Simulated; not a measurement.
**Run report: Pd4S, single-point calculation (part 1 of 2)**

- system: Pd4S (10 atoms in the cell)
- method: DFT PBE, scalar-relativistic, plane waves, PAW, spin-polarised

The structure derives from a Materials Project entry. It belongs to a series of runs on one base structure; here: structure listed in a database for this formula (P-42_1c, No. 114).

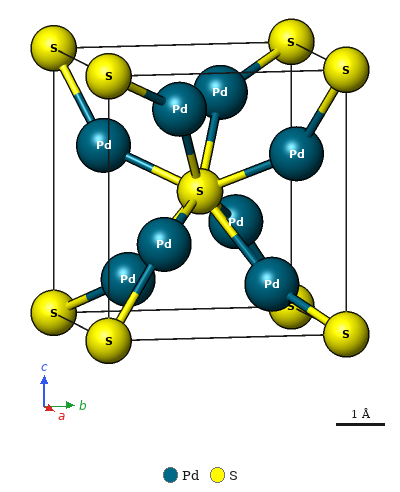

**Figure 1.** The structure as given in the input (ball-and-stick view of the cell of the calculation, seen at an oblique angle).

The input:
```yaml
crystal:
  lattice:
    - [5.15464127, 0.0, 0.0]
    - [0.0, 5.15464127, 0.0]
    - [0.0, 0.0, 5.62810205]
  atoms:
    - { symbol: Pd, position: [0.76813266, 0.35236268, 0.84217422], spin: 1.0 }
    - { symbol: Pd, position: [0.85236268, 0.26813266, 0.34217422], spin: 1.0 }
    - { symbol: Pd, position: [0.14763732, 0.73186734, 0.34217422], spin: 1.0 }
    - { symbol: Pd, position: [0.64763732, 0.76813266, 0.15782578], spin: 1.0 }
    - { symbol: Pd, position: [0.26813266, 0.14763732, 0.65782578], spin: 1.0 }
    - { symbol: Pd, position: [0.73186734, 0.85236268, 0.65782578], spin: 1.0 }
    - { symbol: Pd, position: [0.23186734, 0.64763732, 0.84217422], spin: 1.0 }
    - { symbol: Pd, position: [0.35236268, 0.23186734, 0.15782578], spin: 1.0 }
    - { symbol: S, position: [0.5, 0.5, 0.5] }
    - { symbol: S, position: [0.0, 0.0, 0.0] }
basis:
  ecutwfc: 420
kpoints:
  mp_grid: { grid: [4, 4, 4] }
hamiltonian:
  xc: pbe
scf:
  occupations: { method: gaussian, width: 0.1 }
  lower_state_search: "off"
output:
  forces: true
  stress: true
  eigenvalues: true
  populations: true
magnetization:
  spin_polarized: true
```

Machine: 1 thread of Intel Xeon (Granite Rapids), 192 GiB of memory available, shared host.

Launched with:
```bash
dft run input.yaml --threads 1 --pin off --max-ram 2560MiB --backend cpu --events-out ev --progress --plain --runs-dir out
```

The program's output:
```
Engine: dft, x86_64-unknown-linux-gnu
Pseudopotentials: kind: paw
Pseudopotential: Pd, paw, valence charge 18, recommended cutoff 420 eV (normal), Pd.paw
Pseudopotential: S, paw, valence charge 6, recommended cutoff 420 eV (normal), S.paw
Functional definition: PBE
  parameter kappa = 0.804
  parameter beta = 0.06672455060314922
  exchange = pbe_x(kappa = kappa, mu = beta*pi^2/3)
  correlation = pbe_c(beta = beta)
Crystal: 10 atoms, lattice volume = 149.541 Å³
Basis set: ecut = 420 eV, 2955 PW (Γ), exchange–correlation on 72×72×80 points (8 copies of the dense FFT grid, shifted against one another)
Bands: 99, of which v1, the nominal top of the filled ones, is band 78 counted from 1 (77 counted from 0)
Symmetry: 8 space group operations
Space group: P-421c (ITA 114), of the structure as read, at distance tolerance 5.3e-5 Å
Magnetic group: BNS 114.275 (UNI 935), of the structure as read, at distance tolerance 5.3e-5 Å
k-points: 18 of 64 (time reversal used)
Non-local potential: Pd, projectors of the file, l = 0: 2, l = 1: 2, l = 2: 2, l = 3: 1
Non-local potential: S, projectors of the file, l = 0: 2, l = 1: 2, l = 2: 2
PAW form: soft (Blöchl's): semilocal exchange-correlation on the pseudo side does not see the compensation charge
PAW one-centre angular grid: Pd, 590 points (default); XC on 64 Gauss nodes
PAW one-centre angular grid: S, 110 points (default); XC on 64 Gauss nodes
Initial density: superposition of atomic densities (chi_scale 0.1, normalization cell)
Starting moments: Σ|m| = 8 μB on 8 of 10 sites
Initial wavefunctions: pseudopotential atomic-orbital guess
Functional: x = pbe(κ = 0.804, μ = 0.2195149727645171), c = pbe(β = 0.06672455060314922)
SCF iter   1: F=—  HF=-57596.294976 eV  |F-HF|=—  |Δ(HF+E_count)|=         —  Δρ=1.09e-1 (↑1.09e-1 ↓4.59e-2)  dr2=3.67e1  dr2_m=2.44e0  M=2.646 μB ∫|m|=2.879 μB  β_m=0.30  ethr=3.10e-3  ⟨swp⟩=5.5  Hψ=13336  notcnv=0  defer=27
preconditioner: auto → Kerker (q_TF=auto, 2.748 Å⁻¹)  [metal: Δε(μ)=0.011 eV  Ē_g=9.232 eV  σ=0.100 eV  W_gap=0.06  n_scr=56 (ndim 8)  ℏωp=29.1 eV  f_vac=0.000  D(μ)=9.33/eV (n_scr^D=90)]
spin=Collinear: Kerker preconditioning applied to the charge; magnetization (m = ρ↑ − ρ↓) channel mixes plain (no charge-response kernel on spin).
SCF iter   2: F=—  HF=-57590.367306 eV  |F-HF|=—  |Δ(HF+E_count)|=    5.93e0  Δρ=6.99e-2 (↑6.99e-2 ↓2.83e-2)  dr2=9.96e0  dr2_m=1.87e0  M=1.639 μB ∫|m|=1.937 μB  β_m=0.30  ethr=3.10e-3  ⟨swp⟩=2.0  Hψ=5748  notcnv=0  defer=469
SCF iter   3: F=—  HF=-57588.362154 eV  |F-HF|=—  |Δ(HF+E_count)|=    2.01e0  Δρ=3.75e-2 (↑3.29e-2 ↓3.75e-2)  dr2=5.51e-1  dr2_m=1.43e0  M=0.819 μB ∫|m|=1.152 μB  β_m=0.30  ethr=3.10e-3  ⟨swp⟩=2.0  Hψ=5696  notcnv=0  defer=484
SCF iter   4: F=—  HF=-57588.497404 eV  |F-HF|=—  |Δ(HF+E_count)|=   1.35e-1  Δρ=2.55e-2 (↑2.55e-2 ↓2.41e-2)  dr2=2.60e-2  dr2_m=8.35e-1  M=0.605 μB ∫|m|=0.902 μB  β_m=0.30  ethr=3.53e-4  ⟨swp⟩=2.0  Hψ=6878  notcnv=0  defer=502
SCF iter   5: F=—  HF=-57588.605409 eV  |F-HF|=—  |Δ(HF+E_count)|=   1.08e-1  Δρ=1.91e-2 (↑1.91e-2 ↓1.90e-2)  dr2=1.34e-2  dr2_m=4.91e-1  M=0.444 μB ∫|m|=0.699 μB  β_m=0.30  ethr=1.67e-5  ⟨swp⟩=1.5  Hψ=3749  notcnv=0  defer=502
SCF iter   6: F=—  HF=-57588.667771 eV  |F-HF|=—  |Δ(HF+E_count)|=   6.24e-2  Δρ=1.46e-2 (↑1.46e-2 ↓1.43e-2)  dr2=1.04e-3  dr2_m=2.86e-1  M=0.333 μB ∫|m|=0.549 μB  β_m=0.30  ethr=8.56e-6  ⟨swp⟩=2.1  Hψ=5013  notcnv=0  defer=502
SCF iter   7: F=—  HF=-57588.704276 eV  |F-HF|=—  |Δ(HF+E_count)|=   3.65e-2  Δρ=1.11e-2 (↑1.10e-2 ↓1.11e-2)  dr2=4.36e-4  dr2_m=1.67e-1  M=0.249 μB ∫|m|=0.429 μB  β_m=0.30  ethr=6.69e-7  ⟨swp⟩=2.0  Hψ=4666  notcnv=0  defer=502
Mixer restart at iter 7: flushing history
spin-set hold released at iteration 7 (site moments contracting): the magnetisation degrees of freedom join the quasi-Newton model from the next iteration; the mixer history was flushed
SCF iter   8: F=—  HF=-57588.725595 eV  |F-HF|=—  |Δ(HF+E_count)|=   2.13e-2  Δρ=8.46e-3 (↑8.44e-3 ↓8.46e-3)  dr2=3.04e-4  dr2_m=9.79e-2  M=0.188 μB ∫|m|=0.337 μB  β_m=0.65  ethr=2.79e-7  ⟨swp⟩=2.5  Hψ=5508  notcnv=0  defer=502
SCF iter   9: F=—  HF=-57588.756000 eV  |F-HF|=—  |Δ(HF+E_count)|=   3.04e-2  Δρ=2.97e-4 (↑2.88e-4 ↓2.97e-4)  dr2=2.53e-5  dr2_m=1.13e-4  M=0.002 μB ∫|m|=0.027 μB  β_m=0.82  ethr=1.95e-7  ⟨swp⟩=3.1  Hψ=6769  notcnv=0  defer=502
SCF iter  10: F=—  HF=-57588.756146 eV  |F-HF|=—  |Δ(HF+E_count)|=   1.46e-4  Δρ=1.15e-4 (↑1.15e-4 ↓1.09e-4)  dr2=7.53e-6  dr2_m=1.62e-5  M=0.002 μB ∫|m|=0.011 μB  β_m=0.91  ethr=1.62e-8  ⟨swp⟩=2.0  Hψ=5598  notcnv=0  defer=502
SCF iter  11: F=—  HF=-57588.756169 eV  |F-HF|=—  |Δ(HF+E_count)|=   2.32e-5  Δρ=1.31e-5 (↑1.31e-5 ↓1.31e-5)  dr2=1.17e-6  dr2_m=4.15e-8  M=0.000 μB ∫|m|=0.001 μB  β_m=0.96  ethr=4.82e-9  ⟨swp⟩=2.1  Hψ=5611  notcnv=0  defer=502
SCF iter  12: F=—  HF=-57588.756169 eV  |F-HF|=—  |Δ(HF+E_count)|=   5.24e-8  Δρ=8.67e-6 (↑6.92e-6 ↓8.67e-6)  dr2=4.28e-7  dr2_m=3.89e-9  M=-0.000 μB ∫|m|=0.000 μB  β_m=0.93  ethr=7.51e-10  ⟨swp⟩=2.2  Hψ=4817  notcnv=0  defer=502
iter 13 did not close the SCF: its close was put off for a magnetic moment that had not settled (scf_convergence_deferred on its scf_iter line)
SCF iter  13: F=-57588.756169 eV  HF=-57588.756169 eV  |F-HF|=4.44e-10  |Δ(HF+E_count)|=   7.96e-8  Δρ=2.21e-6 (↑2.21e-6 ↓1.60e-6)  dr2=1.07e-8  dr2_m=3.28e-9  M=-0.000 μB ∫|m|=0.000 μB  β_m=0.96  ethr=6.41e-11  ⟨swp⟩=8.3  Hψ=16820  notcnv=0
SCF iter  14: F=-57588.756169 eV  HF=-57588.756169 eV  |F-HF|=0.00e0  |Δ(HF+E_count)|=   6.00e-9  Δρ=2.77e-7 (↑2.77e-7 ↓2.44e-7)  dr2=2.23e-10  dr2_m=6.51e-11  M=-0.000 μB ∫|m|=0.000 μB  ethr=6.89e-12  ⟨swp⟩=1.0  Hψ=8417  notcnv=0
WARN: the starting moments were not kept: the SCF closed with an absolute magnetisation of 1.9e-5 μB, where they sum to 8 μB in size (8 sites). That is at most 0.1 of that sum. Measured as dr2_m measures the in/out step, that magnetisation stands 1.2e-11 eV from none, at or under the dr2_threshold of 1.0e-7 eV: it is no larger than a step whose dr2_m would equal this threshold. The system may hold no moment; this SCF shows only that its start led to no more than that. To try another start: raise the starting moments (crystal.atoms[].spin, magnetization.per_species, magnetization.initial_magnetization, or on a non-collinear deck that types none of these the spinor_matrix: blocks that start its atoms; where the total moment is fixed, keep their sum and leave initial_magnetization as it is; typed ones take the place of any that the run laid by itself, positive ones on a crystal's lanthanoids without a Hubbard term where scf.initial_density.shell_occupations: [] is typed) or, if the notice of its spin-set hold's release reads "site moments contracting" or "site moments show no strong build", lengthen the hold (scf.mixing.spin_hold: { on: { confirm: 4 } }). Each may lead to a state that holds a moment. A second SCF, from the converged charge density, with the starting moments and any scf.initial_density.shell_occupations laid on it anew, would have followed, and was not run: the deck does not ask for one (magnetization.retry_lost_moments is false, the default). To let it run, set magnetization.retry_lost_moments: true and run the deck again, where that key's refused combinations let it; where memory then withholds it, that run's warning says so.
SCF 1 converged in 14 iterations: F = -57588.756169 eV  dr2 = 2.23e-10
  greatest PAW one-centre occupation: 0.999 electrons in one spin orbital (limit 2), on the Pd atom at site 7 (counted from 0), in its partial waves of l = 0
```

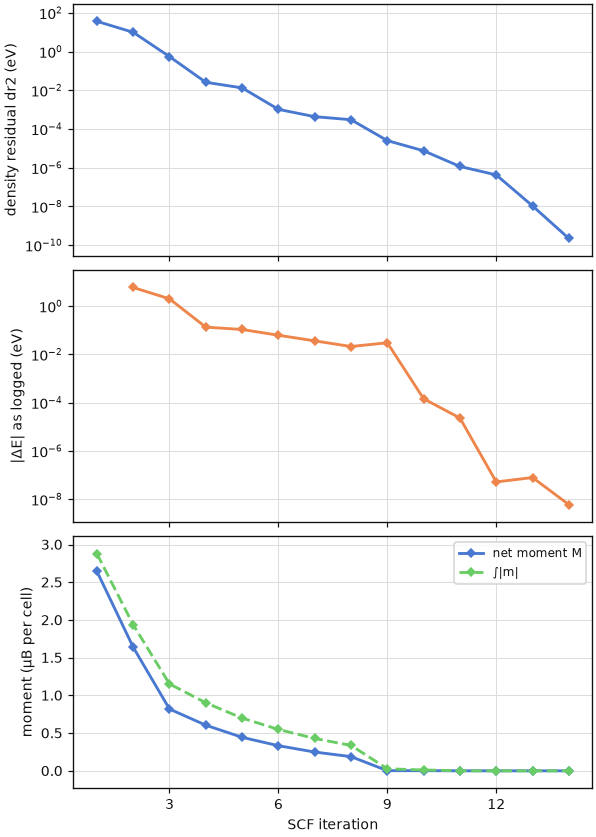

**Figure 2.** Convergence of the self-consistent field: density residual dr2, size of the energy change and magnetic moment against the SCF iteration. The residual falls at every step. The net moment goes from 2.6 to 0.0 μB per cell, and ∫|m| falls to zero.

```
SCF converged after 14 iterations
Magnetization: -0.0000 μB (78.0000 up, 78.0000 down)
Absolute magnetization: 0.0000 μB (∫|ρ↑−ρ↓|, with the PAW one-centre terms)
Spin contamination: 0.0000 ħ² per cell (⟨S²⟩ above its minimum at these occupations)
Per-site moments (μB) at R_I (Å): [(-7.870271557081709e-7, 0.9688437545745238), (-7.870271554309182e-7, 0.968843754574524), (-7.870271555553365e-7, 0.9688437545745238), (-7.870271554925793e-7, 0.9688437545745238), (-7.870271553351887e-7, 0.9688437545745238), (-7.870271552923274e-7, 0.968843754574524), (-7.87027155704997e-7, 0.9688437545745238), (-7.87027155406321e-7, 0.9688437545745238), (-1.692682600593603e-6, 0.9688437545745238), (-1.692682600675838e-6, 0.9688437545745238)]
Free energy (F): -57588.756169 eV
Harris-Foulkes:  -57588.756169 eV  (|F-HF|=0.00e0)
Internal energy: -57588.737421 eV  (E = F + TS)
E sigma→0 (E₀):  -57588.746795 eV
Entropy (-TS):   -0.018748 eV (-1.875 meV/atom)
Fermi energy:    17.880403 eV
--- Per-component energies (eV) ---
  E_band       = -1272.177790
  E_kinetic    = 4335.080672
  E_local      = -15753.351942  (includes V_loc(G=0)·N_el)
  E_nonlocal   = 1800.370300
  E_hartree    = 6434.611625
  E_xc         = -1545.081871
  E_vxc        = -1870.397194  (∫ρ·V_xc dr)
  E_paw        = -31208.193888  (= ΣΔE_a)
  E_vpaw       = -2653.104771  (= ΣTr[D̂ρ^β])
  E_aug_tail   = 0.001566  (compensation charges beyond the density's cutoff)
  E_ewald      = -21652.173883
  E_smearing   = -0.018748  (= −TS)
  E_closure    = -0.000000  (closes the sum)
  Σ components = -57588.756169   (vs F -57588.756169, Δ=0.00e0)
--- Forces (eV/Å), atoms counted from 1 ---
  atom   1  Pd    -0.02285922     0.01435736     0.01819508
  atom   2  Pd     0.01435736    -0.02285922     0.01819508
  atom   3  Pd    -0.01435736     0.02285922     0.01819508
  atom   4  Pd    -0.01435736    -0.02285922    -0.01819508
  atom   5  Pd    -0.02285922    -0.01435736    -0.01819508
  atom   6  Pd     0.02285922     0.01435736    -0.01819508
  atom   7  Pd     0.02285922    -0.01435736     0.01819508
  atom   8  Pd     0.01435736     0.02285922    -0.01819508
  atom   9  S     -0.00000000    -0.00000000     0.00000000
  atom  10  S     -0.00000000     0.00000000     0.00000000
  max |Σ_I F_I| component: 1.82e-17 eV/Å
```

Timing: the PBE single point behind this (10 atoms in its input) needed 38 s of wall time on one thread of Intel Xeon 6975P-C (Granite Rapids). The machine was shared, so the time is rough. The program was a development build.
